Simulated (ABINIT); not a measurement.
# A GW chain in ABINIT: CdSe (F-43m), part 2 of 3

Wanted: ground state, empty states, screening and self-energy for CdSe (F-43m).

ABINIT 10.8.3; LDA and many-body steps on it, plane waves. Known limits of the many-body steps: not at the basis limit; screening runs away on this mesh; no spin-orbit coupling; coarse k mesh.

So far. Step 2 (Ground state): The gap is direct, at Γ.

### Step 3. Bands along the symmetry lines

Level of this step: DFT, LDA, plane waves, norm-conserving pseudopotentials (ABINIT).

Levels along a band path, at the cheap level, show where the edges lie and whether the meshes to come will hold them.

Input file run.abi:

```
acell 3*1.0 Angstrom
rprim 
  -0.000000000000 3.070271198600 3.070271198600
  3.070271198600 -0.000000000000 3.070271198600
  3.070271198600 3.070271198600 -0.000000000000
ntypat 2
znucl 48 34
natom 2
typat 1 2
xred 
  0.000000000000 0.000000000000 0.000000000000
  0.750000000000 0.750000000000 0.750000000000
pp_dirpath "pseudos"
pseudos "Cd.upf, Se.upf"
ecut 48
iscf -2
irdden 1
kptopt 0
nkpt 50
kpt 
  0.00000000 0.00000000 0.00000000
  -0.06250000 -0.06250000 0.00000000
  -0.12500000 -0.12500000 0.00000000
  -0.18750000 -0.18750000 0.00000000
  -0.25000000 -0.25000000 0.00000000
  -0.31250000 -0.31250000 0.00000000
  -0.37500000 -0.37500000 0.00000000
  -0.43750000 -0.43750000 0.00000000
  -0.50000000 -0.50000000 0.00000000
  -0.48437500 -0.48437500 0.03125000
  -0.46875000 -0.46875000 0.06250000
  -0.45312500 -0.45312500 0.09375000
  -0.43750000 -0.43750000 0.12500000
  -0.42187500 -0.42187500 0.15625000
  -0.40625000 -0.40625000 0.18750000
  -0.39062500 -0.39062500 0.21875000
  -0.37500000 -0.37500000 0.25000000
  -0.37500000 0.00000000 0.37500000
  -0.32812500 0.00000000 0.32812500
  -0.28125000 0.00000000 0.28125000
  -0.23437500 0.00000000 0.23437500
  -0.18750000 0.00000000 0.18750000
  -0.14062500 0.00000000 0.14062500
  -0.09375000 0.00000000 0.09375000
  -0.04687500 0.00000000 0.04687500
  0.00000000 0.00000000 0.00000000
  0.00000000 0.00000000 0.06250000
  0.00000000 0.00000000 0.12500000
  0.00000000 0.00000000 0.18750000
  0.00000000 0.00000000 0.25000000
  0.00000000 0.00000000 0.31250000
  0.00000000 0.00000000 0.37500000
  0.00000000 0.00000000 0.43750000
  0.00000000 0.00000000 0.50000000
  -0.06250000 -0.03125000 0.46875000
  -0.12500000 -0.06250000 0.43750000
  -0.18750000 -0.09375000 0.40625000
  -0.25000000 -0.12500000 0.37500000
  -0.31250000 -0.15625000 0.34375000
  -0.37500000 -0.18750000 0.31250000
  -0.43750000 -0.21875000 0.28125000
  -0.50000000 -0.25000000 0.25000000
  -0.50000000 -0.28125000 0.21875000
  -0.50000000 -0.31250000 0.18750000
  -0.50000000 -0.34375000 0.15625000
  -0.50000000 -0.37500000 0.12500000
  -0.50000000 -0.40625000 0.09375000
  -0.50000000 -0.43750000 0.06250000
  -0.50000000 -0.46875000 0.03125000
  -0.50000000 -0.50000000 0.00000000
istwfk *1
nband 32
nbdbuf 5
tolwfr 1e-07
nstep 50
prtwf 0
prtvol 0
indata_prefix "in"
outdata_prefix "out"
tmpdata_prefix "tmp"
```

Command:

```bash
OMP_NUM_THREADS=1 mpirun -n 8 abinit run.abi > log
```

Numbers of over 12 decimals in the logs are rounded to 6 here.

Output:

```text
.Version 10.8.3 of ABINIT. v10.8.2 released Aug 2026.

 Symmetries : space group F-4 3 m (#216); Bravais cF (face-center cubic)
[... echo of the input left out ...]
== DATASET  1 ==================================================================
-   mpi_nproc: 8, omp_nthreads: 1 (-1 if OMP is not activated)

--- !DatasetInfo
iteration_state: {dtset: 1, }
dimensions: {natom: 2, nkpt: 50, mband: 32, nsppol: 1, nspinor: 1, nspden: 1, mpw: 6235, }
cutoff_energies: {ecut:  48.0, pawecutdg:  -1.0, }
electrons: {nelect:   4.40000000E+01, charge:   0.00000000E+00, occopt:   1.00000000E+00, tsmear:   1.00000000E-02, }

 Real(R)+Recip(G) space primitive vectors, cartesian coordinates (Bohr,Bohr^-1):
 R(1)=  0.0000000  5.8019717  5.8019717  G(1)= -0.0861776  0.0861776  0.0861776
 R(2)=  5.8019717  0.0000000  5.8019717  G(2)=  0.0861776 -0.0861776  0.0861776
 R(3)=  5.8019717  5.8019717  0.0000000  G(3)=  0.0861776  0.0861776 -0.0861776
 Unit cell volume ucvol=  3.9062210E+02 bohr^3
 Angles (23,13,12)=  6.00000000E+01  6.00000000E+01  6.00000000E+01 degrees

 getcut: wavevector=  0.0000  0.0000  0.0000  ngfft=  54  54  54
         ecut(hartree)=     48.000   => boxcut(ratio)=   2.11089

--- Pseudopotential description ------------------------------------------------
- Cd Generated using ONCVPSP code by D. R. Hamann
- 48.00000  20.00000  180309                  znucl, zion, pspdat
12 -1012 2 -1 1336                            pspcod,pspxc,lmax,lloc,mmax
     nproj     2     2     2
  pspatm : epsatm=   23.37058476
         --- l  ekb(1:nproj) -->
             0   94.865817    3.943170
             1    8.821348    1.309255
             2    2.251838   -0.763126
 pspatm: atomic psp has been read  and splines computed

- Se Generated using ONCVPSP code by D. R. Hamann
- 34.00000  24.00000  180309                  znucl, zion, pspdat
12 -1012 2 -1 1198                            pspcod,pspxc,lmax,lloc,mmax
     nproj     2     2     2
  pspatm : epsatm=   25.89836092
         --- l  ekb(1:nproj) -->
[...]
pspatm: atomic psp has been read  and splines computed

--------------------------------------------------------------------------------

================================================================================
 prteigrs : about to open file out_EIG
 Non-SCF case, kpt    1 (  0.00000  0.00000  0.00000), residuals and eigenvalues=
  1.84E-08  3.19E-08  6.56E-08  7.27E-08  5.90E-08  1.49E-08  1.73E-08  4.45E-08
  2.95E-08  6.12E-08  4.60E-08  3.40E-08  7.88E-08  8.90E-08  5.79E-08  2.81E-08
  2.79E-08  9.95E-08  3.78E-08  5.09E-08  7.92E-08  6.49E-08  1.80E-08  2.32E-08
[...]
-7.4290E+00 -5.2253E+00 -5.2253E+00 -5.2253E+00 -3.5815E+00 -2.1539E+00
 -2.1539E+00 -2.1539E+00 -1.5761E+00 -1.5761E+00 -1.5761E+00 -1.5760E+00
 -1.5760E+00 -3.1609E-01 -1.4362E-01 -1.4362E-01 -1.4362E-01 -1.3077E-01
[...]
5.7811E-01  5.7811E-01
 Non-SCF case, kpt    2 ( -0.06250 -0.06250  0.00000), residuals and eigenvalues=
[...]
5.8285E-01  5.9858E-01
 Non-SCF case, kpt    3 ( -0.12500 -0.12500  0.00000), residuals and eigenvalues=
[...]
5.9696E-01  6.1525E-01
[...]
Non-SCF case, kpt   49 ( -0.50000 -0.46875  0.03125), residuals and eigenvalues=
[...]
6.3653E-01  7.6737E-01
 Non-SCF case, kpt   50 ( -0.50000 -0.50000  0.00000), residuals and eigenvalues=
[...]
-1.1885E-01 -4.2883E-03  7.8483E-02  7.8483E-02  2.5412E-01  2.7552E-01
  4.6450E-01  5.0607E-01  5.0607E-01  5.9685E-01  6.2214E-01  6.2917E-01
  6.2917E-01  7.6676E-01

--- !ResultsGS
iteration_state: {dtset: 1, }
comment   : Summary of ground state results
lattice_vectors:
- [ -0.0000000,   5.8019717,   5.8019717, ]
- [  5.8019717,  -0.0000000,   5.8019717, ]
- [  5.8019717,   5.8019717,  -0.0000000, ]
lattice_lengths: [   8.20523,    8.20523,    8.20523, ]
lattice_angles: [ 60.000,  60.000,  60.000, ] # degrees, (23, 13, 12)
lattice_volume:   3.9062210E+02
convergence: {deltae:  0.000E+00, res2:  0.000E+00, residm:  9.998E-08, diffor:  0.000E+00, }
etotal    :  -5.16803022E+02
entropy   :   0.00000000E+00
fermie    :   1.44164891E-01
cartesian_stress_tensor: null
pressure_GPa: null
xred      :
- [  0.0000E+00,   0.0000E+00,   0.0000E+00, Cd]
- [  7.5000E-01,   7.5000E-01,   7.5000E-01, Se]
cartesian_forces: null
force_length_stats: {min: null, max: null, mean: null, }

 Integrated electronic density in atomic spheres:
 ------------------------------------------------
 Atom  Sphere_radius  Integrated_density
[...]
================================================================================

 ----iterations are completed or convergence reached----

 Mean square residual over all n,k,spin=   50.242E-09; max=  99.983E-09
 reduced coordinates (array xred) for    2 atoms
       0.000000000000      0.000000000000      0.000000000000
       0.750000000000      0.750000000000      0.750000000000

 cartesian coordinates (angstrom) at end:
    1      0.000000     0.000000     0.000000
    2      4.605407     4.605407     4.605407
 length scales=  1.889726125908  1.889726125908  1.889726125908 bohr
              =  1.000000000000  1.000000000000  1.000000000000 angstroms
 prteigrs : about to open file out_EIG
 Eigenvalues (hartree) for nkpt=  50  k points:
 kpt#   1, nband= 32, wtk=  1.00000, kpt=  0.0000  0.0000  0.0000 (reduced coord)
[...]
kpt#   2, nband= 32, wtk=  1.00000, kpt= -0.0625 -0.0625  0.0000 (reduced coord)
[...]
kpt#   3, nband= 32, wtk=  1.00000, kpt= -0.1250 -0.1250  0.0000 (reduced coord)
[...]
kpt#  49, nband= 32, wtk=  1.00000, kpt= -0.5000 -0.4687  0.0313 (reduced coord)
[...]
kpt#  50, nband= 32, wtk=  1.00000, kpt= -0.5000 -0.5000  0.0000 (reduced coord)
[...]
-0.13466   -0.12876   -0.11885   -0.00429    0.07848    0.07848    0.25412    0.27552
   0.46450    0.50607    0.50607    0.59685    0.62214    0.62917    0.62917    0.76676

== END DATASET(S) ==============================================================
================================================================================

 -outvars: echo values of variables after computation  --------
            nband          32
             nkpt          50
          spgroup         216
 [... the other variables as echoed above ...]

 Calculation completed.
```

Elapsed: 25 s, on 8 MPI ranks of Arm Neoverse V2, shared host; peak memory 0.72 GiB; 3.3 min of CPU time.

Numbers from this step:

| Property | Result |
| --- | --- |
| gap | 0.2672 eV |
| k of the valence top | 0, 0, 0 |
| k of the conduction bottom | 0, 0, 0 |
| least direct gap | 0.2672 eV |

The gap is 0.267 eV, as in the run before at this level.

Electronic bands along the path, in eV, zero at the top of the highest filled band:

```csv
point,band 19,band 20,band 21,band 22,band 23,band 24,band 25,band 26
Γ,-7.48,0.00,0.00,0.00,0.27,5.80,5.80,5.80
X,-7.16,-4.04,-1.79,-1.79,2.99,3.57,8.72,9.85
U,-7.07,-3.97,-2.45,-1.46,3.53,4.94,7.98,8.37
jump to K,-7.07,-3.97,-2.45,-1.46,3.53,4.94,7.98,8.37
Γ,-7.48,0.00,0.00,0.00,0.27,5.80,5.80,5.80
L,-7.21,-4.31,-0.72,-0.72,2.14,6.32,6.32,7.09
W,-7.04,-3.94,-2.17,-2.14,4.77,5.06,6.22,7.42
X,-7.16,-4.04,-1.79,-1.79,2.99,3.57,8.72,9.85
```

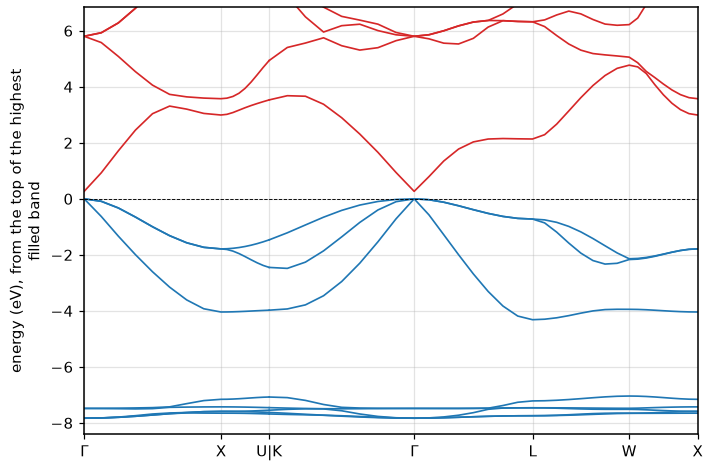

Electronic bands along the path; lines of filled and empty bands in two colours.

### Step 4. Empty states on the mesh, 4×4×4 mesh, 111 bands

The sums over transitions need many empty states on a uniform mesh; this step solves for them.

Input file run.abi:

```
acell 3*1.0 Angstrom
rprim 
  -0.000000000000 3.070271198600 3.070271198600
  3.070271198600 -0.000000000000 3.070271198600
  3.070271198600 3.070271198600 -0.000000000000
ntypat 2
znucl 48 34
natom 2
typat 1 2
xred 
  0.000000000000 0.000000000000 0.000000000000
  0.750000000000 0.750000000000 0.750000000000
pp_dirpath "pseudos"
pseudos "Cd.upf, Se.upf"
ecut 48
ngkpt 4 4 4
nshiftk 1
shiftk 0 0 0
kptopt 1
chksymbreak 0
iscf -2
irdden 1
istwfk *1
nband 111
nbdbuf 10
tolwfr 1e-09
nstep 60
prtvol 0
indata_prefix "in"
outdata_prefix "out"
tmpdata_prefix "tmp"
```

Output:

```text
.Version 10.8.3 of ABINIT. v10.8.2 released Aug 2026.

 Symmetries : space group F-4 3 m (#216); Bravais cF (face-center cubic)
[... echo of the input left out ...]
== DATASET  1 ==================================================================
-   mpi_nproc: 8, omp_nthreads: 1 (-1 if OMP is not activated)

--- !DatasetInfo
iteration_state: {dtset: 1, }
dimensions: {natom: 2, nkpt: 8, mband: 111, nsppol: 1, nspinor: 1, nspden: 1, mpw: 6230, }
cutoff_energies: {ecut:  48.0, pawecutdg:  -1.0, }
electrons: {nelect:   4.40000000E+01, charge:   0.00000000E+00, occopt:   1.00000000E+00, tsmear:   1.00000000E-02, }

 Real(R)+Recip(G) space primitive vectors, cartesian coordinates (Bohr,Bohr^-1):
 R(1)=  0.0000000  5.8019717  5.8019717  G(1)= -0.0861776  0.0861776  0.0861776
 R(2)=  5.8019717  0.0000000  5.8019717  G(2)=  0.0861776 -0.0861776  0.0861776
 R(3)=  5.8019717  5.8019717  0.0000000  G(3)=  0.0861776  0.0861776 -0.0861776
 Unit cell volume ucvol=  3.9062210E+02 bohr^3
 Angles (23,13,12)=  6.00000000E+01  6.00000000E+01  6.00000000E+01 degrees

 getcut: wavevector=  0.0000  0.0000  0.0000  ngfft=  54  54  54
         ecut(hartree)=     48.000   => boxcut(ratio)=   2.11089

--- Pseudopotential description ------------------------------------------------
- Cd Generated using ONCVPSP code by D. R. Hamann
- 48.00000  20.00000  180309                  znucl, zion, pspdat
12 -1012 2 -1 1336                            pspcod,pspxc,lmax,lloc,mmax
     nproj     2     2     2
  pspatm : epsatm=   23.37058476
         --- l  ekb(1:nproj) -->
             0   94.865817    3.943170
             1    8.821348    1.309255
             2    2.251838   -0.763126
 pspatm: atomic psp has been read  and splines computed

- Se Generated using ONCVPSP code by D. R. Hamann
- 34.00000  24.00000  180309                  znucl, zion, pspdat
12 -1012 2 -1 1198                            pspcod,pspxc,lmax,lloc,mmax
     nproj     2     2     2
  pspatm : epsatm=   25.89836092
         --- l  ekb(1:nproj) -->
[...]
pspatm: atomic psp has been read  and splines computed

--------------------------------------------------------------------------------

================================================================================
 prteigrs : about to open file out_EIG
 Non-SCF case, kpt    1 (  0.00000  0.00000  0.00000), residuals and eigenvalues=
  6.31E-10  8.00E-10  4.32E-10  4.70E-10  4.41E-10  3.03E-10  5.73E-10  9.79E-10
  2.32E-10  2.03E-10  1.67E-10  1.46E-10  2.48E-10  4.40E-10  7.83E-11  6.53E-11
  7.25E-11  1.17E-10  6.97E-10  5.13E-10  4.76E-10  9.24E-10  3.94E-11  7.25E-11
[...]
3.12E-05  2.03E-04  7.25E-06  3.16E-05  7.59E-04  2.84E-04  1.59E-03
 -7.4290E+00 -5.2253E+00 -5.2253E+00 -5.2253E+00 -3.5815E+00 -2.1539E+00
 -2.1539E+00 -2.1539E+00 -1.5761E+00 -1.5761E+00 -1.5761E+00 -1.5760E+00
 -1.5760E+00 -3.1609E-01 -1.4362E-01 -1.4362E-01 -1.4362E-01 -1.3077E-01
[...]
2.5493E+00  2.5493E+00  2.5854E+00  2.5854E+00  2.5854E+00  2.6391E+00
  2.6391E+00  2.7597E+00  2.7597E+00  2.7601E+00  2.7737E+00  2.7737E+00
[...]
prteigrs : prtvol=0 or 1, do not print more k-points.

--- !ResultsGS
iteration_state: {dtset: 1, }
comment   : Summary of ground state results
lattice_vectors:
- [ -0.0000000,   5.8019717,   5.8019717, ]
- [  5.8019717,  -0.0000000,   5.8019717, ]
- [  5.8019717,   5.8019717,  -0.0000000, ]
lattice_lengths: [   8.20523,    8.20523,    8.20523, ]
lattice_angles: [ 60.000,  60.000,  60.000, ] # degrees, (23, 13, 12)
lattice_volume:   3.9062210E+02
convergence: {deltae:  0.000E+00, res2:  0.000E+00, residm:  9.955E-10, diffor:  0.000E+00, }
etotal    :  -5.16803022E+02
entropy   :   0.00000000E+00
fermie    :   1.44164891E-01
cartesian_stress_tensor: null
pressure_GPa: null
xred      :
- [  0.0000E+00,   0.0000E+00,   0.0000E+00, Cd]
- [  7.5000E-01,   7.5000E-01,   7.5000E-01, Se]
cartesian_forces: null
force_length_stats: {min: null, max: null, mean: null, }

 Integrated electronic density in atomic spheres:
 ------------------------------------------------
 Atom  Sphere_radius  Integrated_density
[...]
================================================================================

 ----iterations are completed or convergence reached----

 Mean square residual over all n,k,spin=   41.612E-11; max=  99.551E-11
 reduced coordinates (array xred) for    2 atoms
       0.000000000000      0.000000000000      0.000000000000
       0.750000000000      0.750000000000      0.750000000000

 cartesian coordinates (angstrom) at end:
    1      0.000000     0.000000     0.000000
    2      4.605407     4.605407     4.605407
 length scales=  1.889726125908  1.889726125908  1.889726125908 bohr
              =  1.000000000000  1.000000000000  1.000000000000 angstroms
 prteigrs : about to open file out_EIG
 Eigenvalues (hartree) for nkpt=   8  k points:
 kpt#   1, nband=111, wtk=  0.01563, kpt=  0.0000  0.0000  0.0000 (reduced coord)
[...]
2.41302    2.43875    2.46984    2.46984    2.46984    2.54452    2.54452    2.54452
   2.54931    2.54931    2.58537    2.58537    2.58537    2.63910    2.63910    2.75969
   2.75971    2.76014    2.77368    2.77374    2.77501    2.80658    2.81203
 prteigrs : prtvol=0 or 1, do not print more k-points.

== END DATASET(S) ==============================================================
================================================================================

 -outvars: echo values of variables after computation  --------
            nband         111
             nkpt           8
          spgroup         216
 [... the other variables as echoed above ...]

 Calculation completed.
```

Wall time 23 s (8 MPI ranks); peak memory 0.71 GiB.

Numbers from this step:

- gap: 0.2672 eV
- k of the valence top: 0, 0, 0
- k of the conduction bottom: 0, 0, 0
- least direct gap: 0.2672 eV
- k points computed: 8
- lowest point of the top converged band, above the valence top: 64.0945 eV

On this mesh the gap is 0.267 eV.

### Step 5. Screening, 4×4×4 mesh, 101 bands, screening to 106.1 eV

The RPA dielectric matrix is built and inverted for each q.

This step: RPA screening on LDA, plane waves, norm-conserving pseudopotentials.

run.abi: that of step 4 with these lines changed.

```diff
@@ -20,10 +20,11 @@
 chksymbreak 0
-iscf -2
-irdden 1
 istwfk *1
-nband 111
-nbdbuf 10
-tolwfr 1e-09
-nstep 60
-prtvol 0
+occopt 1
+irdwfk 1
+optdriver 3
+nband 101
+ecuteps 3.9
+inclvkb 2
+awtr 1
+symchi 1
 indata_prefix "in"
```

Output:

```text
.Version 10.8.3 of ABINIT. v10.8.2 released Aug 2026.

 Symmetries : space group F-4 3 m (#216); Bravais cF (face-center cubic)
[... echo of the input left out ...]
== DATASET  1 ==================================================================
-   mpi_nproc: 8, omp_nthreads: 1 (-1 if OMP is not activated)

--- !DatasetInfo
iteration_state: {dtset: 1, }
dimensions: {natom: 2, nkpt: 8, mband: 101, nsppol: 1, nspinor: 1, nspden: 1, mpw: 6230, }
cutoff_energies: {ecut:  48.0, pawecutdg:  -1.0, }
electrons: {nelect:   4.40000000E+01, charge:   0.00000000E+00, occopt:   1.00000000E+00, tsmear:   1.00000000E-02, }

 SCREENING: Calculation of the susceptibility and dielectric matrices

 Based on a program developped by R.W. Godby, V. Olevano, G. Onida, and L. Reining.
 Incorporated in ABINIT by V. Olevano, G.-M. Rignanese, and M. Torrent.
.Using double precision arithmetic ; gwpc =  8

[... cell and pseudopotentials left out ...]
--------------------------------------------------------------------------------

 ==== K-mesh for the wavefunctions ====
 Number of points in the irreducible wedge :     8
[... list of points left out ...]
 Together with 24 symmetry operations and time-reversal symmetry
 yields    64 points in the full Brillouin Zone.

 ==== Q-mesh for the screening function ====
 Number of points in the irreducible wedge :     8
[... list of points left out ...]
 Together with 24 symmetry operations and time-reversal symmetry
 yields    64 points in the full Brillouin Zone.

 setmesh: FFT mesh size selected  =    36x   36x   36
          total number of points  =        46656

 vcoul_init : cutoff-mode = AUXILIARY_FUNCTION
 q-points for optical limit:   1
     1)      0.000010    0.000020    0.000030

- screening: taking advantage of time-reversal symmetry
- Maximum band index for partially occupied states nbvw = 22
- Remaining bands to be divided among processors   nbcw = 79
- Number of bands treated by each node ~9

 Number of electrons calculated from density =   44.0000; Expected =   44.0000
 average of density, n =  0.112641
 r_s =    1.2845
 omega_plasma =   32.3745 [eV]

 calculating chi0 at frequencies [eV] :
  1    0.000000E+00    0.000000E+00
  2    0.000000E+00    3.237453E+01

--------------------------------------------------------------------------------
  q-point number  1        q = ( 0.000000, 0.000000, 0.000000) [r.l.u.]
--------------------------------------------------------------------------------
[... chi0 elements left out ...]
 For q-point:  0.000010 0.000020 0.000030
  dielectric constant = 369.3792
  dielectric constant without local fields = 388.1711

  Average fulfillment of the sum rule on Im[epsilon] for q-point    1 :     40.24  [%]
[... wings left out ...]
  q-point number  2        q = ( 0.250000, 0.000000, 0.000000) [r.l.u.]
--------------------------------------------------------------------------------
[... chi0 elements left out ...]
  Average fulfillment of the sum rule on Im[epsilon] for q-point    2 :     49.14  [%]

 [... 6 further q-points ...]
```

It took 28 s on 8 MPI ranks; peak memory 2.5 GiB.

This step gave:

```
ε∞ with local fields, on this mesh, along the program's q direction : 369.4
the same without local fields                                       : 388.2
plasma frequency                                                    : 32.37 eV
plane waves in the screening matrix                                 : 137
```

Local fields lower ε∞ by 5 %. The value itself is an artefact of the mesh, where one narrow direct gap carries too much weight.

(Continued in part 3 of 3.)

[Paths, hosts, dates, memory and timing lines, banners, echoed tables and standing remarks are left out of the program output.]

[Logs are printed without paths, hosts, clocks, repeated set-up lines and the standing remarks that a program may print on its own settings, such as how far it seeks lower states.]

[Runs of the session that timed out or met a known fault of the program may be left out.]

[Hosts, paths, dates, database ids (printed as entryN), source tags and the programs' standing remarks are cut or masked in the printed files.]

[G0W0 gaps are taken among the corrected bands and points alone; a level outside them can change the order at an edge.]

[Where the unnamed code stands beside ABINIT at settings called matched, ABINIT's density can come from a denser mesh and the files from another edition; pairs whose starting gaps differed by over 0.03 eV were left out, so agreement reads better than it is.]
